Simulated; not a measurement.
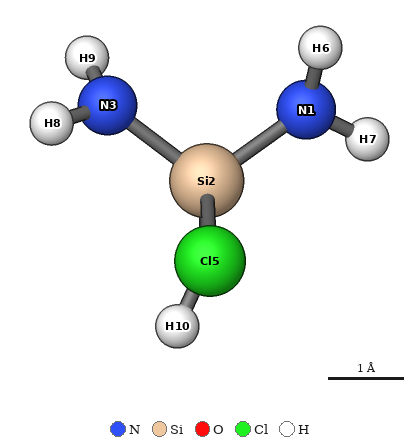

Fig. 1: The structure as given in the input (ball-and-stick view, seen at a tilt; atoms are numbered from 1 in the order of the input).

# Molecular dynamics, with input and output: SiN$_{2}$H$_{5}$ClO (part 1 of 2)

SiN$_{2}$H$_{5}$ClO, computed with RKS r2SCAN-d4/6-31G*.

The geometry comes from this level: PBE0-D4/def2-TZVP. Figures and captions count atoms from 1; the log counts them from 0 in places.

## The input
```yaml
crystal:
  periodic: [false, false, false]
  atoms:
    - {symbol: N, position_ang: [-1.157944, -0.516498, -0.916489]}
    - {symbol: Si, position_ang: [0.183010, 0.154212, -0.141845]}
    - {symbol: N, position_ang: [-0.076233, 0.075962, 1.530006]}
    - {symbol: O, position_ang: [1.451565, -0.640982, -0.804656]}
    - {symbol: Cl, position_ang: [0.557237, 2.172445, -0.465107]}
    - {symbol: H, position_ang: [-2.091913, -0.278331, -0.631002]}
    - {symbol: H, position_ang: [-1.105233, -0.808124, -1.877648]}
    - {symbol: H, position_ang: [0.312191, 0.760552, 2.154920]}
    - {symbol: H, position_ang: [-0.275035, -0.800295, 1.983233]}
    - {symbol: H, position_ang: [2.285355, -0.170041, -0.828413]}
basis:
  gaussian: {orbitals: "6-31G*"}
hamiltonian: {xc: {name: r2SCAN}, dispersion: d4}
md: {timestep: 1 fs, n_steps: 30, ensemble: nvt_langevin, temperature: 700, initial_velocities: maxwell_boltzmann, friction: 0.01, seed: 309}
```

Machine: 4 threads of AMD EPYC, 15 GiB of memory available, shared host.

Launched with:
```bash
dft run in.yaml --threads 4 --pin off --events-out ev --progress --plain --max-ram 10444MiB
```

## The program's output
```
Functional definition: r2SCAN
  name "r2SCAN"
  cite "Furness, Kaplan, Ning, Perdew & Sun, J. Phys. Chem. Lett. 11, 8208 (2020) doi:10.1021/acs.jpclett.0c02405"
  cite "Furness, Kaplan, Ning, Perdew & Sun, J. Phys. Chem. Lett. 11, 9248 (2020) doi:10.1021/acs.jpclett.0c03077"
  parent r2scan
  parameter k0 = 0.174
  parameter k1 = 0.065
  parameter a1 = 4.9479
  exchange = r2scan_x(k0 = k0, k1 = k1, a1 = a1)
  correlation = r2scan_c
1152 factors; their error is unknown
mean field evaluation 1: about -25493.5191 eV, gradient 8.9e1 eV
mean field evaluation 2: about -25471.6871 eV, gradient 1.3e2 eV
mean field evaluation 4: about -25507.9069 eV, gradient 5.2e0 eV
mean field evaluation 8: about -25507.9662 eV, gradient 3.5e-1 eV
mean field evaluation 16: about -25507.9035 eV, gradient 1.0e-3 eV
mean field -25507.90354350 eV, -937.3981653457 hartree, gradient 2.4e-5 eV, S^2 0.000000; 0 other end points of the search recorded, 0 dependent functions left out
the calculation of the forces begins
reference -25507.90355225 eV, -937.3981656671 hartree; 29, 29 occupied and 64, 64 virtual orbitals, 1152 factors
md step     0: t =     0.00 fs  T =   630.0 K  F+E_penalty+E_count = -25507.96354591 eV  E_kin = 0.814338 eV  (29 SCF iters)
these checks for a lower state are left out or cut short: starts, cluster_reference, orbital_swaps, neighbouring_geometries, increment
1152 factors; their error is unknown
mean field -25507.87542934 eV, -937.3971321694 hartree, gradient 2.5e-5 eV, S^2 0.000000; 0 other end points of the search recorded, 0 dependent functions left out
the calculation of the forces begins
reference -25507.87543810 eV, -937.3971324911 hartree; 29, 29 occupied and 64, 64 virtual orbitals, 1152 factors
md step     1: t =     1.00 fs  T =   622.9 K  F+E_penalty+E_count = -25507.93532732 eV  E_kin = 0.805136 eV  (28 SCF iters, 3 dispersion substeps)
[... from here on the SCF iterations and repeated set-up lines of each step are left out, up to the last step ...]
md step     2: t =     2.00 fs  T =   538.6 K  F+E_penalty+E_count = -25507.87762683 eV  E_kin = 0.696242 eV  (29 SCF iters, 3 dispersion substeps)
md step     3: t =     3.00 fs  T =   472.5 K  F+E_penalty+E_count = -25507.86169893 eV  E_kin = 0.610720 eV  (29 SCF iters, 3 dispersion substeps)
md step     4: t =     4.00 fs  T =   490.9 K  F+E_penalty+E_count = -25507.87193509 eV  E_kin = 0.634545 eV  (29 SCF iters, 3 dispersion substeps)
md step     5: t =     5.00 fs  T =   471.4 K  F+E_penalty+E_count = -25507.85057681 eV  E_kin = 0.609315 eV  (31 SCF iters, 3 dispersion substeps)
md step     6: t =     6.00 fs  T =   416.1 K  F+E_penalty+E_count = -25507.77418972 eV  E_kin = 0.537817 eV  (30 SCF iters, 3 dispersion substeps)
md step     7: t =     7.00 fs  T =   350.4 K  F+E_penalty+E_count = -25507.72587259 eV  E_kin = 0.452873 eV  (30 SCF iters, 3 dispersion substeps)
md step     8: t =     8.00 fs  T =   342.0 K  F+E_penalty+E_count = -25507.75703452 eV  E_kin = 0.442057 eV  (31 SCF iters, 3 dispersion substeps)
md step     9: t =     9.00 fs  T =   356.3 K  F+E_penalty+E_count = -25507.76941062 eV  E_kin = 0.460584 eV  (30 SCF iters, 3 dispersion substeps)
md step    10: t =    10.00 fs  T =   316.6 K  F+E_penalty+E_count = -25507.72579885 eV  E_kin = 0.409288 eV  (30 SCF iters, 3 dispersion substeps)
md step    11: t =    11.00 fs  T =   273.3 K  F+E_penalty+E_count = -25507.69227639 eV  E_kin = 0.353264 eV  (32 SCF iters, 3 dispersion substeps)
md step    12: t =    12.00 fs  T =   283.2 K  F+E_penalty+E_count = -25507.68929031 eV  E_kin = 0.366093 eV  (31 SCF iters, 3 dispersion substeps)
md step    13: t =    13.00 fs  T =   261.5 K  F+E_penalty+E_count = -25507.67906376 eV  E_kin = 0.338021 eV  (32 SCF iters, 3 dispersion substeps)
md step    14: t =    14.00 fs  T =   258.1 K  F+E_penalty+E_count = -25507.66412969 eV  E_kin = 0.333640 eV  (32 SCF iters, 3 dispersion substeps)
md step    15: t =    15.00 fs  T =   283.5 K  F+E_penalty+E_count = -25507.65439724 eV  E_kin = 0.366510 eV  (31 SCF iters, 3 dispersion substeps)
md step    16: t =    16.00 fs  T =   302.3 K  F+E_penalty+E_count = -25507.62956994 eV  E_kin = 0.390805 eV  (31 SCF iters, 3 dispersion substeps)
md step    17: t =    17.00 fs  T =   348.5 K  F+E_penalty+E_count = -25507.61922793 eV  E_kin = 0.450433 eV  (31 SCF iters, 3 dispersion substeps)
md step    18: t =    18.00 fs  T =   374.8 K  F+E_penalty+E_count = -25507.63440487 eV  E_kin = 0.484527 eV  (31 SCF iters, 3 dispersion substeps)
md step    19: t =    19.00 fs  T =   354.9 K  F+E_penalty+E_count = -25507.63899615 eV  E_kin = 0.458754 eV  (28 SCF iters, 3 dispersion substeps)
md step    20: t =    20.00 fs  T =   323.6 K  F+E_penalty+E_count = -25507.59678182 eV  E_kin = 0.418249 eV  (30 SCF iters, 3 dispersion substeps)
md step    21: t =    21.00 fs  T =   292.8 K  F+E_penalty+E_count = -25507.54198754 eV  E_kin = 0.378497 eV  (31 SCF iters, 3 dispersion substeps)
md step    22: t =    22.00 fs  T =   283.9 K  F+E_penalty+E_count = -25507.51205978 eV  E_kin = 0.366988 eV  (31 SCF iters, 3 dispersion substeps)
md step    23: t =    23.00 fs  T =   294.7 K  F+E_penalty+E_count = -25507.51745969 eV  E_kin = 0.380936 eV  (30 SCF iters, 3 dispersion substeps)
md step    24: t =    24.00 fs  T =   293.6 K  F+E_penalty+E_count = -25507.52563682 eV  E_kin = 0.379458 eV  (29 SCF iters, 3 dispersion substeps)
md step    25: t =    25.00 fs  T =   277.3 K  F+E_penalty+E_count = -25507.49066496 eV  E_kin = 0.358487 eV  (30 SCF iters, 3 dispersion substeps)
md step    26: t =    26.00 fs  T =   247.7 K  F+E_penalty+E_count = -25507.42108751 eV  E_kin = 0.320189 eV  (30 SCF iters, 3 dispersion substeps)
md step    27: t =    27.00 fs  T =   249.4 K  F+E_penalty+E_count = -25507.43214480 eV  E_kin = 0.322437 eV  (30 SCF iters, 3 dispersion substeps)
md step    28: t =    28.00 fs  T =   289.7 K  F+E_penalty+E_count = -25507.51349343 eV  E_kin = 0.374480 eV  (30 SCF iters, 3 dispersion substeps)
md step    29: t =    29.00 fs  T =   294.6 K  F+E_penalty+E_count = -25507.49638511 eV  E_kin = 0.380835 eV  (31 SCF iters, 3 dispersion substeps)
these checks for a lower state are left out or cut short: starts, cluster_reference, orbital_swaps, neighbouring_geometries, increment
1152 factors; their error is unknown
mean field -25507.34104181 eV, -937.3774937899 hartree, gradient 1.0e-5 eV, S^2 0.000000; 0 other end points of the search recorded, 0 dependent functions left out
the calculation of the forces begins
reference -25507.34105050 eV, -937.3774941090 hartree; 29, 29 occupied and 64, 64 virtual orbitals, 1152 factors
1152 factors; their error is unknown
mean field evaluation 256: about -25507.3969 eV, gradient 2.3e0 eV
mean field -25507.34104181 eV, -937.3774937899 hartree, gradient 1.8e-5 eV, S^2 0.000000; 1 other end points of the search recorded, 0 dependent functions left out
the calculation of the forces begins
reference -25507.34105050 eV, -937.3774941090 hartree; 29, 29 occupied and 64, 64 virtual orbitals, 1152 factors
md step    30: t =    30.00 fs  T =   218.2 K  F+E_penalty+E_count = -25507.40064624 eV  E_kin = 0.282047 eV  (29 SCF iters, 3 dispersion substeps)
```

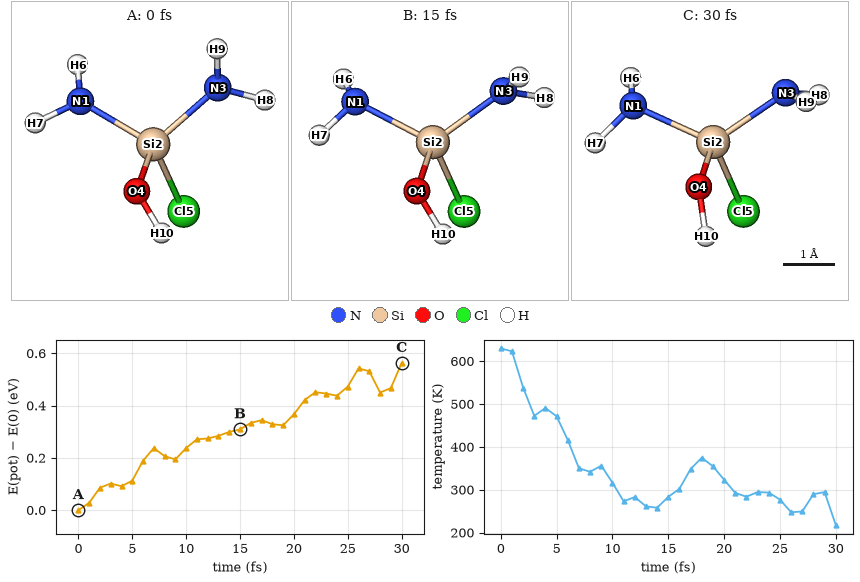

Fig. 2: Frames of the molecular dynamics (ball-and-stick, seen at an oblique angle) above the curves, on which the letters mark them. The trajectory kept here has 31 frames over 30 fs. The temperature starts at 630 K, ranges from 218 to 630 K and averages 296 K over the second half. The potential energy ends 0.563 eV above its first value. After an unweighted best fit of the last frame on the first, the root-mean-square displacement is 0.43 Å, and H9 has moved furthest (1.03 Å).

```
Total energy: -25507.40065492 eV, -937.3796845313 hartree
Atom 0 at    -1.135979    -0.514000    -1.074061 Å, force    -0.296109     1.302654    -0.226993 eV/Å
Atom 1 at     0.151756     0.129303    -0.078652 Å, force     0.073643     0.501408    -0.151236 eV/Å
Atom 2 at     0.091578     0.049349     1.656655 Å, force    -0.205704    -2.528078    -2.334352 eV/Å
Atom 3 at     1.416266    -0.698108    -0.659608 Å, force     2.146680    -0.436126    -0.873658 eV/Å
Atom 4 at     0.584292     2.175718    -0.404481 Å, force    -0.260911     0.089125    -0.228854 eV/Å
Atom 5 at    -2.041185    -0.042319    -0.907864 Å, force     0.372554    -0.504020    -0.050735 eV/Å
Atom 6 at    -0.932389    -0.387431    -2.098969 Å, force    -0.063782    -0.269872     1.347036 eV/Å
Atom 7 at    -0.001502     0.879257     2.135210 Å, force    -0.243224     2.259413     1.345442 eV/Å
Atom 8 at     0.872756    -0.493794     1.991956 Å, force     0.066195    -0.200681     0.327014 eV/Å
Atom 9 at     2.276672    -0.356490    -1.031047 Å, force    -1.589343    -0.213822     0.846334 eV/Å
Dipole moment:     0.139272     0.035603    -0.028634 e Å
```

## Trajectory as extended XYZ (Å, eV, eV/Å), 20 of the 31 frames kept, from step=0 to step=30
```
10
Properties=species:S:1:pos:R:3:forces:R:3 step=0 time_fs=0.0 energy=-25507.96355 temperature=630.0
N    -1.1579   -0.5165   -0.9165   -0.0531  -0.1328   0.0355
Si    0.1830    0.1542   -0.1418   -0.1175   0.0201   0.0482
N    -0.0762    0.0760    1.5300   -0.1421   0.1266   0.0971
O     1.4516   -0.6410   -0.8047    0.0558  -0.4832  -0.2718
Cl    0.5572    2.1724   -0.4651    0.0660   0.3300  -0.0289
H    -2.0919   -0.2783   -0.6310   -0.2368   0.0579   0.0688
H    -1.1052   -0.8081   -1.8776    0.0166  -0.0689  -0.2438
H     0.3122    0.7606    2.1549    0.0931   0.1620   0.1908
H    -0.2750   -0.8003    1.9832   -0.0394  -0.2309   0.1000
H     2.2854   -0.1700   -0.8284    0.3575   0.2191   0.0041
10
Properties=species:S:1:pos:R:3:forces:R:3 step=2 time_fs=2.0 energy=-25507.87763 temperature=538.6
N    -1.1606   -0.5184   -0.9205   -1.0058  -0.6168  -2.0594
Si    0.1748    0.1517   -0.1446    0.0651  -0.0261   0.4105
N    -0.0552    0.0729    1.5411   -0.5467  -1.3912  -0.4285
O     1.4556   -0.6443   -0.8068   -0.0012  -0.1752  -0.1549
Cl    0.5533    2.1730   -0.4604    0.0270   0.3018  -0.0365
H    -2.1330   -0.2298   -0.7384    0.8406  -0.1863   0.0287
H    -1.0546   -0.8287   -1.9295   -0.1305   0.5508   1.7575
H     0.2517    0.7913    2.1378    0.4654   0.9976   0.8562
H    -0.1557   -0.8260    2.0242    0.0236   0.5024  -0.3416
H     2.2559   -0.1094   -0.8190    0.2624   0.0429  -0.0320
10
Properties=species:S:1:pos:R:3:forces:R:3 step=3 time_fs=3.0 energy=-25507.86170 temperature=472.5
N    -1.1623   -0.5206   -0.9258   -1.1772  -0.5497  -2.1495
Si    0.1710    0.1500   -0.1459    0.1117  -0.0748   0.5255
N    -0.0455    0.0705    1.5450   -0.3700  -1.2759  -0.1931
O     1.4573   -0.6472   -0.8075    0.2247   0.1609  -0.1014
Cl    0.5518    2.1726   -0.4583    0.0063   0.2915  -0.0456
H    -2.1427   -0.2142   -0.7878    1.0678  -0.2453   0.1121
H    -1.0312   -0.8293   -1.9325   -0.1581   0.5246   1.7221
H     0.2271    0.8189    2.1346    0.3122   0.6709   0.6135
H    -0.0990   -0.8338    2.0375    0.0043   0.7278  -0.4323
H     2.2452   -0.0791   -0.8094   -0.0217  -0.2300  -0.0513
10
Properties=species:S:1:pos:R:3:forces:R:3 step=5 time_fs=5.0 energy=-25507.85058 temperature=471.4
N    -1.1673   -0.5252   -0.9406   -1.1990   0.1161  -0.3880
Si    0.1634    0.1450   -0.1468    0.1723  -0.1267   0.6869
N    -0.0271    0.0684    1.5536    0.0843   0.0137   0.4923
O     1.4616   -0.6531   -0.8080    0.5360   0.8206   0.0237
Cl    0.5515    2.1718   -0.4526   -0.0441   0.2510  -0.0782
H    -2.1425   -0.1915   -0.8787    0.9156  -0.1856   0.3748
H    -0.9972   -0.8109   -1.8913    0.1555  -0.1839  -0.3441
H     0.1856    0.8874    2.1400   -0.0774  -0.8097  -0.3429
H     0.0085   -0.8390    2.0456   -0.0672   0.8729  -0.3262
H     2.2225   -0.0225   -0.7977   -0.4761  -0.7684  -0.0984
10
Properties=species:S:1:pos:R:3:forces:R:3 step=6 time_fs=6.0 energy=-25507.77419 temperature=416.1
N    -1.1700   -0.5271   -0.9501   -0.9233   0.5004   1.1118
Si    0.1594    0.1431   -0.1461    0.2083  -0.1833   0.7053
N    -0.0188    0.0679    1.5592    0.1365   0.5696   0.4048
O     1.4638   -0.6568   -0.8077    0.6430   1.1644   0.1019
Cl    0.5524    2.1717   -0.4488   -0.0711   0.2282  -0.0953
H    -2.1304   -0.1867   -0.9198    0.3789   0.0045   0.5082
H    -0.9858   -0.8020   -1.8667    0.5172  -0.7133  -1.9489
H     0.1680    0.9105    2.1405   -0.1124  -1.2123  -0.5443
H     0.0616   -0.8340    2.0425   -0.0902   0.6812  -0.1255
H     2.2140    0.0002   -0.7940   -0.6869  -1.0393  -0.1181
```

Cost: the run behind this (10 atoms in its input) took 19 s of wall time on 4 threads of AMD EPYC 9R45. The machine was shared with other jobs. The program was a development build.
